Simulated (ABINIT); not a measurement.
# Quasiparticle gap of BiTeI (P3m1) in ABINIT, part 3 of 3

Wanted: ground state, empty states, screening and self-energy for BiTeI (P3m1).

ABINIT 10.8.3; LDA and many-body steps on it, plane waves. Known limits of the many-body steps: not at the basis limit; exchange with frozen shells missing; no spin-orbit coupling; coarse k mesh.

So far. Step 3 (Bands along the symmetry lines): The gap is 1.080 eV, −0.038 eV from the run before at this level. Step 4 (Empty states on the mesh, 3×3×2 mesh, 250 bands): On this mesh the gap is 1.118 eV.

## (5) Screening, 3×3×2 mesh, 228 bands, screening to 130.6 eV

The RPA dielectric matrix is built and inverted for each q.

This step: RPA screening on LDA, plane waves, norm-conserving pseudopotentials.

run.abi

```
acell 3*1.0 Angstrom
rprim 
  4.339000001720 -0.000000000399 0.000000000000
  -2.169500000514 3.757684228710 0.000000000000
  0.000000000000 0.000000000000 6.854000000000
ntypat 3
znucl 83 52 53
natom 3
typat 1 2 3
xred 
  -0.000000000000 -0.000000000000 0.921045105949
  0.666666666667 0.333333333333 0.674954292903
  0.333333333333 0.666666666667 0.223300591148
pp_dirpath "pseudos"
pseudos "Bi.upf, Te.upf, I.upf"
ecut 34
ngkpt 3 3 2
nshiftk 1
shiftk 0 0 0
kptopt 1
chksymbreak 0
istwfk *1
occopt 1
irdwfk 1
optdriver 3
nband 228
ecuteps 4.8
inclvkb 2
awtr 1
symchi 1
indata_prefix "in"
outdata_prefix "out"
tmpdata_prefix "tmp"
```

On the command line:

```sh
$ OMP_NUM_THREADS=1 mpirun -n 8 abinit run.abi > log
```

Numbers of over 12 decimals in the logs are rounded to 6 here.

What it wrote:

```text
.Version 10.8.3 of ABINIT. v10.8.2 released Aug 2026.

 Symmetries : space group P3 m 1 (#156); Bravais hP (primitive hexag.)
[... echo of the input left out ...]
== DATASET  1 ==================================================================
-   mpi_nproc: 8, omp_nthreads: 1 (-1 if OMP is not activated)

--- !DatasetInfo
iteration_state: {dtset: 1, }
dimensions: {natom: 3, nkpt: 6, mband: 228, nsppol: 1, nspinor: 1, nspden: 1, mpw: 7173, }
cutoff_energies: {ecut:  34.0, pawecutdg:  -1.0, }
electrons: {nelect:   3.80000000E+01, charge:   0.00000000E+00, occopt:   1.00000000E+00, tsmear:   1.00000000E-02, }

 SCREENING: Calculation of the susceptibility and dielectric matrices

 Based on a program developped by R.W. Godby, V. Olevano, G. Onida, and L. Reining.
 Incorporated in ABINIT by V. Olevano, G.-M. Rignanese, and M. Torrent.
.Using double precision arithmetic ; gwpc =  8

[... cell and pseudopotentials left out ...]
--------------------------------------------------------------------------------

 ==== K-mesh for the wavefunctions ====
 Number of points in the irreducible wedge :     6
[... list of points left out ...]
 Together with  6 symmetry operations and time-reversal symmetry
 yields    18 points in the full Brillouin Zone.

 ==== Q-mesh for the screening function ====
 Number of points in the irreducible wedge :     6
[... list of points left out ...]
 Together with  6 symmetry operations and time-reversal symmetry
 yields    18 points in the full Brillouin Zone.

 setmesh: FFT mesh size selected  =    25x   25x   48
          total number of points  =        30000

 vcoul_init : cutoff-mode = AUXILIARY_FUNCTION
 q-points for optical limit:   1
     1)      0.000010    0.000020    0.000030

- screening: taking advantage of time-reversal symmetry
- Maximum band index for partially occupied states nbvw = 19
- Remaining bands to be divided among processors   nbcw = 209
- Number of bands treated by each node ~26

 Number of electrons calculated from density =   38.0000; Expected =   38.0000
 average of density, n =  0.050389
 r_s =    1.6795
 omega_plasma =   21.6532 [eV]

 calculating chi0 at frequencies [eV] :
  1    0.000000E+00    0.000000E+00
  2    0.000000E+00    2.165320E+01

--------------------------------------------------------------------------------
  q-point number  1        q = ( 0.000000, 0.000000, 0.000000) [r.l.u.]
--------------------------------------------------------------------------------
[... chi0 elements left out ...]
 For q-point:  0.000010 0.000020 0.000030
  dielectric constant =  15.6280
  dielectric constant without local fields =  18.9561

  Average fulfillment of the sum rule on Im[epsilon] for q-point    1 :    102.74  [%]
[... wings left out ...]
  q-point number  2        q = ( 0.333333, 0.000000, 0.000000) [r.l.u.]
--------------------------------------------------------------------------------
[... chi0 elements left out ...]
  Average fulfillment of the sum rule on Im[epsilon] for q-point    2 :    111.21  [%]

 [... 4 further q-points ...]
```

It took 37 s on 8 MPI ranks of Arm Neoverse V1, shared host; peak memory 2 GiB.

Numbers from this step:

```
ε∞ with local fields, on this mesh, along the program's q direction : 15.63
the same without local fields                                       : 18.96
plasma frequency                                                    : 21.65 eV
plane waves in the screening matrix                                 : 379
```

Local fields lower ε∞ by 18 %. On a Γ-centred mesh this coarse the value itself is usually too large, while a short band sum pulls it down.

## (6) Self-energy, 3×3×2 mesh, 228 bands, screening to 130.6 eV

The self-energy is evaluated for the states that the input lists, and the levels follow from it, in one-shot runs by the linearised quasiparticle equation.

This step: G0W0 on LDA, plane waves, norm-conserving pseudopotentials.

run.abi: that of step 5 with these lines changed.

```diff
@@ -24,8 +24,17 @@
 irdwfk 1
-optdriver 3
+optdriver 4
 nband 228
+gwcalctyp 0
+ecutsigx 34
+symsigma 1
+nkptgw 2
+kptgw 
+  0.0000000000 0.0000000000 0.5000000000
+  0.0000000000 0.0000000000 0.0000000000
+bdgw 
+  17 22
+  17 22
 ecuteps 4.8
-inclvkb 2
-awtr 1
-symchi 1
+irdscr 1
+ppmodel 1
 indata_prefix "in"
```

What it wrote:

```text
.Version 10.8.3 of ABINIT. v10.8.2 released Aug 2026.

 Symmetries : space group P3 m 1 (#156); Bravais hP (primitive hexag.)
[... echo of the input left out ...]
== DATASET  1 ==================================================================
-   mpi_nproc: 8, omp_nthreads: 1 (-1 if OMP is not activated)

--- !DatasetInfo
iteration_state: {dtset: 1, }
dimensions: {natom: 3, nkpt: 6, mband: 228, nsppol: 1, nspinor: 1, nspden: 1, mpw: 7173, }
cutoff_energies: {ecut:  34.0, pawecutdg:  -1.0, }
electrons: {nelect:   3.80000000E+01, charge:   0.00000000E+00, occopt:   1.00000000E+00, tsmear:   1.00000000E-02, }

 SIGMA: Calculation of the GW corrections

 Based on a program developped by R.W. Godby, V. Olevano, G. Onida, and L. Reining.
 Incorporated in ABINIT by V. Olevano, G.-M. Rignanese, and M. Torrent.
.Using double precision arithmetic ; gwpc =  8

[... cell and pseudopotentials left out ...]
--------------------------------------------------------------------------------

 ==== K-mesh for the wavefunctions ====
 Number of points in the irreducible wedge :     6
[... list of points left out ...]
 Together with  6 symmetry operations and time-reversal symmetry
 yields    18 points in the full Brillouin Zone.

 ==== Q-mesh for screening function ====
 Number of points in the irreducible wedge :     6
[... list of points left out ...]
 Together with  6 symmetry operations and time-reversal symmetry
 yields    18 points in the full Brillouin Zone.

 vcoul_init : cutoff-mode = AUXILIARY_FUNCTION
 q-points for optical limit:   1
     1)      0.000010    0.000020    0.000030
 setmesh: FFT mesh size selected  =    40x   40x   72
          total number of points  =       115200

 Number of electrons calculated from density =   38.0000; Expected =   38.0000
 average of density, n =  0.050389
 r_s =    1.6795
 omega_plasma =   21.6532 [eV]

 === KS Band Gaps ===
  >>>> For spin  1
   Minimum direct gap =   1.1181 [eV], located at k-point      :   0.0000  0.0000  0.5000
   Fundamental gap    =   1.1181 [eV], Top of valence bands at :   0.0000  0.0000  0.5000
                                       Bottom of conduction at :   0.0000  0.0000  0.5000
 SIGMA fundamental parameters:
 PLASMON POLE MODEL  1
 number of plane-waves for SigmaX                 7173
 number of plane-waves for SigmaC and W            379
 number of plane-waves for wavefunctions          7173
 number of bands                                   228
 number of independent spin polarizations            1
 number of spinorial components                      1
 number of k-points in IBZ                           6
 number of q-points in IBZ                           6
 number of symmetry operations                       6
 number of k-points in BZ                           18
 number of q-points in BZ                           18
 number of frequencies for dSigma/dE                 9
 frequency step for dSigma/dE [eV]                0.25
 number of omega for Sigma on real axis              0
 max omega for Sigma on real axis  [eV]           0.00
 zcut for avoiding poles [eV]                     0.10

 EPSILON^-1 parameters (SCR file):
 dimension of the eps^-1 matrix on file            379
 dimension of the eps^-1 matrix used               379
 number of plane-waves for wavefunctions          7173
 number of bands                                   228
 number of q-points in IBZ                           6
 number of frequencies                               2
 number of real frequencies                          1
 number of imag frequencies                          1

 matrix elements of self-energy operator (all in [eV])

 Perturbative Calculation

--- !SelfEnergy_ee
iteration_state: {dtset: 1, }
kpoint     : [   0.000,    0.000,    0.500, ]
spin       : 1
KS_gap     :    1.118
QP_gap     :    1.576
Delta_QP_KS:    0.458
data: !SigmaeeData |
     Band     E0 <VxcDFT>   SigX SigC(E0)      Z dSigC/dE  Sig(E)    E-E0       E
       17   2.320 -11.982 -14.297   1.582   0.778  -0.285 -12.553  -0.571   1.749
       18   2.320 -11.982 -14.297   1.582   0.778  -0.285 -12.553  -0.571   1.749
       19   2.933 -12.013 -13.441   0.876   0.784  -0.276 -12.446  -0.433   2.500
       20   4.051 -10.935  -7.905  -2.999   0.794  -0.259 -10.910   0.025   4.076
       21   4.757 -11.357  -8.547  -2.865   0.790  -0.266 -11.401  -0.043   4.713
       22   4.757 -11.357  -8.547  -2.865   0.790  -0.266 -11.401  -0.043   4.713

--- !SelfEnergy_ee
iteration_state: {dtset: 1, }
kpoint     : [   0.000,    0.000,    0.000, ]
spin       : 1
KS_gap     :    2.321
QP_gap     :    2.951
Delta_QP_KS:    0.630
data: !SigmaeeData |
     Band     E0 <VxcDFT>   SigX SigC(E0)      Z dSigC/dE  Sig(E)    E-E0       E
       17   2.097 -11.947 -14.353   1.627   0.777  -0.287 -12.552  -0.605   1.492
       18   2.097 -11.947 -14.353   1.627   0.777  -0.287 -12.552  -0.605   1.492
       19   2.183 -11.735 -13.832   1.366   0.781  -0.281 -12.306  -0.570   1.612
       20   4.503 -10.960  -7.843  -3.042   0.789  -0.267 -10.900   0.060   4.563
       21   5.048 -11.603  -8.733  -2.928   0.787  -0.270 -11.649  -0.046   5.002
       22   5.048 -11.603  -8.733  -2.928   0.787  -0.270 -11.649  -0.046   5.002

== END DATASET(S) ==============================================================
================================================================================

 -outvars: echo values of variables after computation  --------
           etotal      0.0000000000E+00
            nband         228
             nkpt           6
          spgroup         156
 [... the other variables as echoed above ...]

 Calculation completed.
```

It took 18 s on 8 MPI ranks; peak memory 1.9 GiB.

Numbers from this step:

```yaml
g0w0_gap_on_the_points_computed: 1.576 eV
starting_gap_on_the_mesh: 1.118 eV
k_of_the_valence_top: 0, 0, 0.5
k_of_the_conduction_bottom: 0, 0, 0.5
z_at_the_valence_top: 0.784
z_at_the_conduction_bottom: 0.794
least_direct_g0w0_gap_on_the_computed_points: 1.576 eV
```

The gap on the mesh goes from 1.12 eV to 1.58 eV, a correction of +0.46 eV.

Limits: finite bands, cutoff and mesh; exchange with frozen shells missing; no spin-orbit coupling; coarse k mesh. v1 is the top filled band, c1 the lowest empty one. Levels before and after the correction, in eV, zero at the valence-band top of each column:

```tsv
	conduction bottom	valence top
Kohn-Sham	1.12	0.00
G0W0	1.58	0.00
```

```tsv
	level	energy (eV)
Kohn-Sham	(0 0 0.5) v3-v2	-0.613
Kohn-Sham	(0 0 0.5) v1	0.000
Kohn-Sham	(0 0 0.5) c1	1.118
Kohn-Sham	(0 0 0.5) c2-c3	1.824
G0W0	(0 0 0.5) v3-v2	-0.751
G0W0	(0 0 0.5) v1	0.000
G0W0	(0 0 0.5) c1	1.576
G0W0	(0 0 0.5) c2-c3	2.213
```

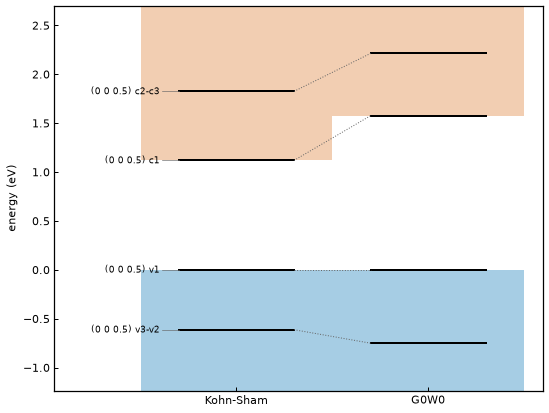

Levels before and after the correction. Shaded: valence and conduction bands.

## (7) Where the time went

Times are wall times on 8 MPI ranks of Arm Neoverse V1, shared host, good to a factor of about two.

```tsv
step	time	share	memory (GiB)
ground state	29 s	14 %	0.74
bands along the symmetry lines	35 s	17 %	0.77
empty states on the mesh	92 s	44 %	0.86
screening	37 s	18 %	2
self-energy	18 s	9 %	1.9
```

## (8) Outcome

```
LDA gap                              : 1.08 eV, indirect (only 38 meV under the direct gap)
G0W0 gap on the mesh                 : 1.58 eV
G0W0 gap over the zone (rigid shift) : 1.54 eV
GW settings                          : 3×3×2 mesh, 228 bands, screening to 130.6 eV, Godby-Needs plasmon pole
known limits                         : not at the basis limit; exchange with frozen shells missing; no spin-orbit coupling; coarse k mesh
```

**Reading.** G0W0 moves the gap on the mesh from 1.12 eV to 1.58 eV (+0.46 eV), with Z of 0.78 and 0.79 at the edges. The mesh misses the band edges by 0.04 eV in all; a rigid shift gives 1.54 eV for the zone. Local fields lower the RPA ε∞ on this mesh from 18.96 to 15.63; a Γ-centred mesh this coarse tends to raise both, most where the direct gap is narrow, while a short band sum lowers them. Only 2 of the mesh's irreducible points were corrected, so a valley elsewhere could overtake. The dearest step here is «empty states on the mesh». Against experiment, by G0W0@LDA: the gap of 1.54 eV lies +1.16 eV from the measured 0.38 eV (kind not stated, quoted 2013). The calculation has static nuclei and no excitons; a measured gap holds zero-point and thermal motion, which mostly lowers it. A miss this large is more than these effects usually give: tightly bound excitons can cover part of it, absorption edges can read low, one-shot GW can overshoot, and the runs shown don't tell these apart. Bands and cutoff are finite, so the gap is not at the basis limit. The miss can reach some tenths of an eV and take either sign; the mesh is an error of its own. In the G0W0 run levels were corrected at 2 k points alone, so a gap called «on the mesh» is the least over those, and an edge elsewhere would be missed. The 3×3×2 mesh is coarse for this cell, which bears on the long-range parts of exchange and screening. Where an edge is built on 6p states of lead, bismuth or thallium, scalar-relativistic gaps usually stand too wide, by a few tenths to over one eV. The norm-conserving file of at least one element keeps a d shell over frozen s and p shells of the same row. Exchange with those shells is missing from the self-energy, an error of 0.3 to 0.9 eV in cases checked, whose sign depends on which edge lies on those atoms. The many-body steps are scalar-relativistic: spin-orbit coupling is not in them.

[Paths, hosts, dates, memory and timing lines, banners, echoed tables and standing remarks are left out of the program output.]

[Logs are printed without paths, hosts, clocks, repeated set-up lines and the standing remarks that a program may print on its own settings, such as how far it seeks lower states.]

[Runs of the session that timed out or met a known fault of the program may be left out.]

[Hosts, paths, dates, database ids (printed as entryN), source tags and the programs' standing remarks are cut or masked in the printed files.]

[G0W0 gaps are taken among the corrected bands and points alone; a level outside them can change the order at an edge.]

[Where the unnamed code stands beside ABINIT at settings called matched, ABINIT's density can come from a denser mesh and the files from another edition; pairs whose starting gaps differed by over 0.03 eV were left out, so agreement reads better than it is.]
